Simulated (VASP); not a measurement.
# Electronic density of states of WSi₂

WSi₂ in the tetragonal space group I4/mmm, with a = 3.205 Å and c = 7.817 Å. Calculated in VASP with the PBEsol functional (a plane-wave cutoff of 450 eV and 26 × 26 × 26 k-points). The cell was relaxed with PBEsol. Zero is the Fermi level.

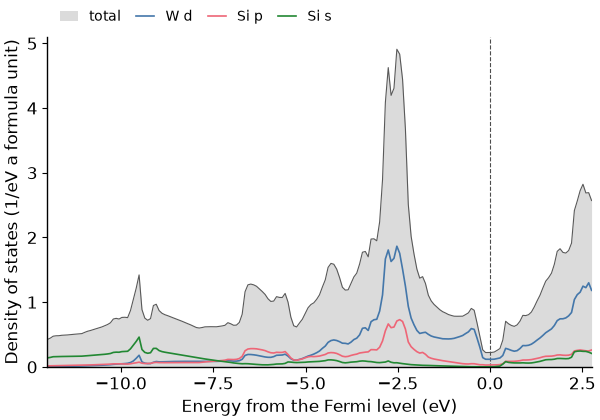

At the Fermi level there are 0.22 states per eV and formula unit; within 0.3 eV of it the states are mostly W d (about 55 %). That is little: over the 2 eV below, the mean is 0.84, so the Fermi level sits in a dip. Shares are parts of the total, and like the curves by orbital they count only what lies inside spheres round the atoms. The run leaves out spin–orbit coupling, which for W splits and shifts bands noticeably.

Measured cost: 11 min on 2 MPI ranks of AMD EPYC 9R45 (Zen 5), shared host (VASP, SCF and DOS, PBEsol, Si2W, 3 atoms, k-mesh 26×26×26, cutoff 450 eV).
